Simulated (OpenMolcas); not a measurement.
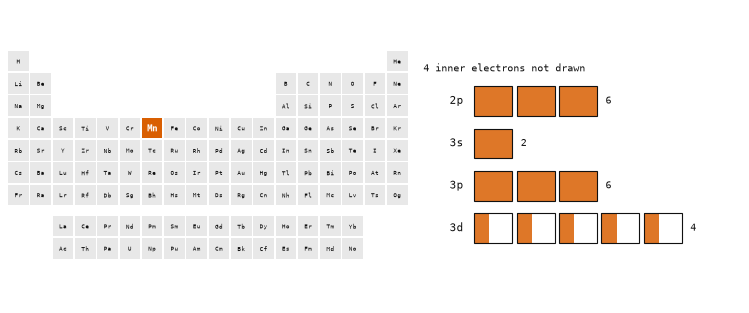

Fig. 1: Left, the place of manganese in the periodic table; right, the outer shells of the leading configuration of the lowest level: a box for each of the 2l + 1 orbitals, shaded by the share of the shell that is filled, with the electron count at the right.

## Mn³⁺: multiconfigurational calculation (part 1 of 2)

- system: Mn³⁺, among 5 point charges of −1.5 e at 1.74 Å, trigonal bipyramid (D3h), axial distortion 1.03, whose field is part of the energies.
- method: state-averaged CASSCF, active space 4 electrons in the shell 3d, basis ANO-RCC-VDZP, DKH2 scalar Hamiltonian, spin-orbit coupling by RASSI with atomic mean-field integrals (OpenMolcas)

## Output (extracts)
```
--- SEWARD ---
Basis set label: MN.ANO-RCC...5S4P2D1F.

      Electronic valence basis set:
      ------------------
      Associated Effective Charge  25.000000 au
      Associated Actual Charge     25.000000 au
      Nuclear Model: Point charge

      Shell  nPrim  nBasis  Cartesian Spherical Contaminant
         s      21       5        X
         p      15       4        X
         d      10       2                 X
         f       6       1                 X
                  Relativistic Douglas-Kroll-Hess integrals:
                    - DKH order of Hamiltonian: 2
                    - DKH order of Properties : 0
                  Atomic mean-field integrals
--- RASSCF ---
Wave function specifications:
      -----------------------------

      Number of closed shell electrons          18
      Number of electrons in active shells       4
      Max number of holes in RAS1 space          0
      Max nr of electrons in RAS3 space          0
      Number of inactive orbitals                9
      Number of active orbitals                  5
      Number of secondary orbitals              20
      Spin quantum number                      2.0
      State symmetry                             1
Orbital specifications:
      -----------------------

      Symmetry species                           1
                                                 a
      Frozen orbitals                            0
      Inactive orbitals                          9
      Active orbitals                            5
      RAS1 orbitals                              0
      RAS2 orbitals                              5
      RAS3 orbitals                              0
      Secondary orbitals                        20
      Deleted orbitals                           0
      Number of basis functions                 34
      Number of CSFs                             5
      Number of root(s) required                 5
      Iter CI   SX   CI       RASSCF       Energy    max ROT     max BLB   max BLB  Level Ln srch  Step   QN
          iter iter root      energy       change     param      element    value   shift minimum  type update
 Nr of preliminary CI iterations:   1
      Total energies have been shifted. Add                -1000.00 au
        1   1    8    0  -161.99653795    0.00E+00  -1.85E-01*   9  22 1 -3.40E-01*  0.04   0.00    SX    NO
        2   1    8    0  -162.14727449   -1.51E-01*  5.62E-02    7  20 1  2.24E-01*  0.33   0.00    SX    NO
        3   1    8    0  -162.16896418   -2.17E-02* -2.54E-02    9  22 1 -6.70E-02*  0.20   0.00    SX    NO
        4   1    8    0  -162.17179036   -2.83E-03*  1.12E-02    8  21 1  3.36E-02*  0.25   0.00    SX    NO
        5   1    8    0  -162.17241229   -6.22E-04* -3.45E-03    9  22 1 -1.45E-02*  0.23   0.69    QN   YES
        6   1    6    0  -162.17256288   -1.51E-04* -1.78E-04    8  10 1 -1.71E-04*  0.24   1.01    QN   YES
        7   1    5    0  -162.17256293   -5.83E-08* -6.86E-05    8  10 1 -6.23E-05   0.24   1.02    QN   YES
        8   1    4    0  -162.17256294   -6.63E-09   8.07E-06    9  22 1  1.40E-05   0.24   0.98    QN   YES
      Convergence after  8 iterations
        9   1    4    0  -162.17256294   -2.96E-10   8.07E-06    8  23 1  1.86E-06   0.24   0.98    QN   YES
      Natural orbitals and occupation numbers for root  1
      sym 1:   1.000000   1.000000   0.000000   1.000000   1.000000
      Natural orbitals and occupation numbers for root  2
      sym 1:  -0.000000   1.000000   1.000000   1.000000   1.000000
      Natural orbitals and occupation numbers for root  3
      sym 1:   1.000000   1.000000   1.000000   1.000000   0.000000
::    RASSCF root number  1 Total energy:  -1162.18936500
::    RASSCF root number  2 Total energy:  -1162.16869247
::    RASSCF root number  3 Total energy:  -1162.16869247
::    RASSCF root number  4 Total energy:  -1162.16803239
::    RASSCF root number  5 Total energy:  -1162.16803239
--- RASSCF ---
Wave function specifications:
      -----------------------------

      Number of closed shell electrons          18
      Number of electrons in active shells       4
      Max number of holes in RAS1 space          0
      Max nr of electrons in RAS3 space          0
      Number of inactive orbitals                9
      Number of active orbitals                  5
      Number of secondary orbitals              20
      Spin quantum number                      1.0
      State symmetry                             1
Orbital specifications:
      -----------------------

      Symmetry species                           1
                                                 a
      Frozen orbitals                            0
      Inactive orbitals                          9
      Active orbitals                            5
      RAS1 orbitals                              0
      RAS2 orbitals                              5
      RAS3 orbitals                              0
      Secondary orbitals                        20
      Deleted orbitals                           0
      Number of basis functions                 34
      Number of CSFs                            45
      Number of root(s) required                45
      Iter CI   SX   CI       RASSCF       Energy    max ROT     max BLB   max BLB  Level Ln srch  Step   QN
          iter iter root      energy       change     param      element    value   shift minimum  type update
 Nr of preliminary CI iterations:   1
      Total energies have been shifted. Add                -1000.00 au
        1   1    7    0  -162.00929366    0.00E+00   1.66E-02   13  26 1 -1.80E-02*  0.22   0.00    SX    NO
        2   1    8    0  -162.01046159   -1.17E-03* -3.90E-03    7  20 1 -1.97E-02*  0.20   0.00    SX    NO
        3   1    7    0  -162.01059625   -1.35E-04* -2.64E-03    8  21 1  5.65E-03*  0.21   0.00    SX    NO
        4   1    7    0  -162.01062250   -2.63E-05* -1.10E-03    7  20 1 -3.39E-03*  0.20   0.00    SX    NO
        5   1    6    0  -162.01062819   -5.69E-06*  3.75E-04    8  21 1  1.48E-03*  0.21   0.68    QN   YES
        6   1    4    0  -162.01062985   -1.66E-06*  5.69E-06    9  22 1 -1.42E-05   0.21   1.00    QN   YES
        7   1    3    0  -162.01062985   -4.65E-10  -1.11E-06    9  22 1 -3.99E-06   0.21   1.26    QN   YES
      Convergence after  7 iterations
        8   1    3    0  -162.01062985   -2.25E-11  -1.11E-06    7  14 1 -1.62E-07   0.21   1.26    QN   YES
      Natural orbitals and occupation numbers for root  1
      sym 1:   1.273781   0.702537   0.047365   1.273780   0.702537
      Natural orbitals and occupation numbers for root  2
      sym 1:   1.272954   0.703018   0.048055   1.272954   0.703018
      Natural orbitals and occupation numbers for root  3
      sym 1:   1.000374   0.922538   0.154925   0.999625   0.922537
::    RASSCF root number  1 Total energy:  -1162.08144488
::    RASSCF root number  2 Total energy:  -1162.08132032
::    RASSCF root number  3 Total energy:  -1162.07877414
::    RASSCF root number  4 Total energy:  -1162.07877414
::    RASSCF root number  5 Total energy:  -1162.07088228
::    RASSCF root number  6 Total energy:  -1162.07088228
::    RASSCF root number  7 Total energy:  -1162.07070587
::    RASSCF root number  8 Total energy:  -1162.07070587
::    RASSCF root number  9 Total energy:  -1162.06654433
::    RASSCF root number 10 Total energy:  -1162.06330793
::    RASSCF root number 11 Total energy:  -1162.06236348
::    RASSCF root number 12 Total energy:  -1162.06236348
::    RASSCF root number 13 Total energy:  -1162.05465553
::    RASSCF root number 14 Total energy:  -1162.05465552
::    RASSCF root number 15 Total energy:  -1162.05354001
::    RASSCF root number 16 Total energy:  -1162.05354001
::    RASSCF root number 17 Total energy:  -1162.05052809
::    RASSCF root number 18 Total energy:  -1162.04889720
::    RASSCF root number 19 Total energy:  -1162.04889720
::    RASSCF root number 20 Total energy:  -1162.04714872
::    RASSCF root number 21 Total energy:  -1162.04714598
::    RASSCF root number 22 Total energy:  -1162.04105363
::    RASSCF root number 23 Total energy:  -1162.04105363
::    RASSCF root number 24 Total energy:  -1162.03797579
::    RASSCF root number 25 Total energy:  -1162.03797579
::    RASSCF root number 26 Total energy:  -1162.03451595
::    RASSCF root number 27 Total energy:  -1162.03451594
::    RASSCF root number 28 Total energy:  -1162.03008352
::    RASSCF root number 29 Total energy:  -1162.02460213
::    RASSCF root number 30 Total energy:  -1162.02459963
--- RASSCF ---
Wave function specifications:
      -----------------------------

      Number of closed shell electrons          18
      Number of electrons in active shells       4
      Max number of holes in RAS1 space          0
      Max nr of electrons in RAS3 space          0
      Number of inactive orbitals                9
      Number of active orbitals                  5
      Number of secondary orbitals              20
      Spin quantum number                      0.0
      State symmetry                             1
Orbital specifications:
      -----------------------

      Symmetry species                           1
                                                 a
      Frozen orbitals                            0
      Inactive orbitals                          9
      Active orbitals                            5
      RAS1 orbitals                              0
      RAS2 orbitals                              5
      RAS3 orbitals                              0
      Secondary orbitals                        20
      Deleted orbitals                           0
      Number of basis functions                 34
      Number of CSFs                            50
      Number of root(s) required                50
      Iter CI   SX   CI       RASSCF       Energy    max ROT     max BLB   max BLB  Level Ln srch  Step   QN
          iter iter root      energy       change     param      element    value   shift minimum  type update
 Nr of preliminary CI iterations:   1
      Total energies have been shifted. Add                -1000.00 au
        1   1    7    0  -161.93033417    0.00E+00  -6.93E-03   13  26 1 -7.48E-03*  0.20   0.00    SX    NO
        2   1    7    0  -161.93062622   -2.92E-04*  1.74E-03    7  20 1 -1.01E-02*  0.19   0.00    SX    NO
        3   1    7    0  -161.93066186   -3.56E-05* -1.16E-03    8  21 1  3.04E-03*  0.20   0.00    SX    NO
        4   1    7    0  -161.93066914   -7.28E-06*  5.01E-04    7  20 1 -1.82E-03*  0.19   0.00    SX    NO
        5   1    6    0  -161.93067080   -1.66E-06* -1.72E-04    7  20 1  8.20E-04*  0.20   0.67    QN   YES
        6   1    4    0  -161.93067131   -5.11E-07*  2.05E-06    9  22 1 -7.81E-06   0.20   1.00    QN   YES
        7   1    3    0  -161.93067131   -1.01E-10   6.19E-07    9  22 1 -1.98E-06   0.20   1.30    QN   YES
      Convergence after  7 iterations
        8   1    3    0  -161.93067131   -6.59E-12   6.19E-07    8  21 1  7.00E-08   0.20   1.30    QN   YES
      Natural orbitals and occupation numbers for root  1
      sym 1:   1.000294   0.000038   0.999687   1.000294   0.999687
      Natural orbitals and occupation numbers for root  2
      sym 1:   1.000000   0.000002   0.999999   1.000000   0.999999
      Natural orbitals and occupation numbers for root  3
      sym 1:   1.348036   0.604062   0.095805   1.348036   0.604062
::    RASSCF root number  1 Total energy:  -1162.03168516
::    RASSCF root number  2 Total energy:  -1162.03168228
::    RASSCF root number  3 Total energy:  -1162.02835563
::    RASSCF root number  4 Total energy:  -1162.02485535
::    RASSCF root number  5 Total energy:  -1162.02485535
::    RASSCF root number  6 Total energy:  -1162.02373515
::    RASSCF root number  7 Total energy:  -1162.02363109
::    RASSCF root number  8 Total energy:  -1162.01677347
::    RASSCF root number  9 Total energy:  -1162.01677347
::    RASSCF root number 10 Total energy:  -1162.01459715
::    RASSCF root number 11 Total energy:  -1162.01459715
::    RASSCF root number 12 Total energy:  -1162.01235449
::    RASSCF root number 13 Total energy:  -1162.01235448
::    RASSCF root number 14 Total energy:  -1162.00910933
::    RASSCF root number 15 Total energy:  -1162.00910933
::    RASSCF root number 16 Total energy:  -1162.00268461
::    RASSCF root number 17 Total energy:  -1162.00253788
::    RASSCF root number 18 Total energy:  -1162.00200377
::    RASSCF root number 19 Total energy:  -1161.99801516
::    RASSCF root number 20 Total energy:  -1161.99801516
::    RASSCF root number 21 Total energy:  -1161.98338807
::    RASSCF root number 22 Total energy:  -1161.98338807
::    RASSCF root number 23 Total energy:  -1161.97119734
::    RASSCF root number 24 Total energy:  -1161.97119734
::    RASSCF root number 25 Total energy:  -1161.97102657
::    RASSCF root number 26 Total energy:  -1161.96938988
::    RASSCF root number 27 Total energy:  -1161.95540266
::    RASSCF root number 28 Total energy:  -1161.95540266
::    RASSCF root number 29 Total energy:  -1161.94220085
::    RASSCF root number 30 Total energy:  -1161.94207269
--- RASSI ---
SPIN-FREE ENERGIES:
  (Shifted by EMIN (a.u.) =      -1162.1893649951)

 SF State       Relative EMIN(au)   Rel lowest level(eV)    D:o, cm**(-1)      L_eff

     1             0.0000000000        0.0000000000              0.0000         2.0
     2             0.0206725240        0.5625280349           4537.0946         2.0
     3             0.0206725276        0.5625281338           4537.0954         2.0
     4             0.0213326077        0.5804898273           4681.9662         2.0
     5             0.0213326086        0.5804898513           4681.9664         2.0
     6             0.1079201156        2.9366559481          23685.7276         4.7
     7             0.1080446706        2.9400452625          23713.0642         4.7
     8             0.1105908561        3.0093305014          24271.8874         4.9
     9             0.1105908561        3.0093305014          24271.8874         4.9
    10             0.1184827161        3.2240789525          26003.9504         4.6
    11             0.1184827167        3.2240789680          26003.9506         4.6
    12             0.1186591215        3.2288791874          26042.6670         3.5
    13             0.1186591215        3.2288791874          26042.6670         3.5
    14             0.1228206679        3.3421206330          26956.0208         2.9
    15             0.1260570634        3.4301874409          27666.3275         4.0
    16             0.1270015193        3.4558873951          27873.6116         5.0
    17             0.1270015193        3.4558873951          27873.6116         5.0
    18             0.1347094691        3.6656313950          29565.3111         4.2
    19             0.1347094703        3.6656314264          29565.3113         4.2
    20             0.1358249851        3.6959861304          29810.1385         3.5
    21             0.1358249879        3.6959862070          29810.1391         3.5
    22             0.1388369095        3.7779447692          30471.1795         3.9
    23             0.1404677910        3.8223233158          30829.1166         2.8
    24             0.1404677910        3.8223233158          30829.1166         2.8
    25             0.1422162708        3.8699018759          31212.8636         3.6
    26             0.1422190169        3.8699766006          31213.4663         3.6
    27             0.1483113622        4.0357577613          32550.5815         4.1
    28             0.1483113622        4.0357577613          32550.5815         4.1
    29             0.1513892043        4.1195101128          33226.0898         3.4
    30             0.1513892052        4.1195101355          33226.0900         3.4
    31             0.1548490500        4.2136573094          33985.4382         4.0
    32             0.1548490527        4.2136573819          33985.4388         4.0
    51             0.1576798326        4.2906868274          34606.7231         6.0
    52             0.1576827145        4.2907652485          34607.3556         6.0
    33             0.1592814713        4.3342696373          34958.2422         3.0
    53             0.1610093658        4.3812880430          35337.4712         5.6
    54             0.1645096465        4.4765355330          36105.6940         5.6
    55             0.1645096477        4.4765355660          36105.6943         5.6
    34             0.1647628690        4.4834260671          36161.2699         3.8
    35             0.1647653626        4.4834939217          36161.8172         3.8
Eigenvalues of complex Hamiltonian:
   -----------------------------------
  (Shifted by EMIN (a.u.) =      -1162.1893649951)

 SO State       Relative EMIN(au)   Rel lowest level(eV)    D:o, cm**(-1)     J-value

     1            -0.0002659693        0.0000000000              0.0000         2.8
     2            -0.0002285050        0.0010194542              8.2225         2.7
     3            -0.0002285050        0.0010194538              8.2224         2.7
     4            -0.0001163323        0.0040718281             32.8415         2.3
     5            -0.0001163323        0.0040718281             32.8415         2.3
     6             0.0184921831        0.5104353278           4116.9386         1.0
     7             0.0185102974        0.5109282448           4120.9142         1.1
     8             0.0191911417        0.5294549628           4270.3423         1.6
     9             0.0191911417        0.5294549602           4270.3422         1.6
    10             0.0199750794        0.5507869933           4442.3967         1.6
    11             0.0199750821        0.5507870662           4442.3973         1.6
    12             0.0204515220        0.5637516579           4546.9638         2.3
    13             0.0204515221        0.5637516581           4546.9638         2.3
    14             0.0208838046        0.5755146646           4641.8388         1.4
    15             0.0208838549        0.5755160347           4641.8499         1.4
    16             0.0211757739        0.5834595545           4705.9187         3.0
    17             0.0212839683        0.5864036743           4729.6646         3.2
    18             0.0218624930        0.6021461330           4856.6361         3.4
    19             0.0218624938        0.6021461541           4856.6363         3.4
    20             0.0223061292        0.6142180881           4954.0030         1.6
    21             0.0223061292        0.6142180881           4954.0030         1.6
    22             0.0223593904        0.6156673994           4965.6925         3.3
    23             0.0223593913        0.6156674254           4965.6927         3.3
    24             0.0226943934        0.6247832957           5039.2171         2.8
    25             0.0226944181        0.6247839699           5039.2226         2.8
    26             0.1073242109        2.9276779492          23613.3151         3.8
    27             0.1073242109        2.9276779484          23613.3151         3.8
    28             0.1076790727        2.9373342297          23691.1983         3.8
    29             0.1078007285        2.9406446535          23717.8987         3.8
    30             0.1083980242        2.9568978968          23848.9899         3.8
    31             0.1083980242        2.9568978968          23848.9899         3.8
    32             0.1101644136        3.0049638002          24236.6676         3.4
    33             0.1101665742        3.0050225942          24237.1418         3.4
    34             0.1104093357        3.0116284707          24290.4218         3.4
    35             0.1104093357        3.0116284707          24290.4218         3.4
    36             0.1107430024        3.0207080052          24363.6531         3.2
    37             0.1107430024        3.0207080052          24363.6531         3.2
    38             0.1156166881        3.1533277482          25433.3035         2.9
    39             0.1167029783        3.1828872109          25671.7166         3.4
    40             0.1180244933        3.2188474652          25961.7557         3.9
```

(Continued in part 2.) Outcome of the run: converged.

The OpenMolcas run behind this took 23 s of wall time on one thread (processor not recorded). Launch command: `OMP_NUM_THREADS=1 MOLCAS_MEM=1689 MOLCAS_PROJECT=a pymolcas a.inp > a.log`.
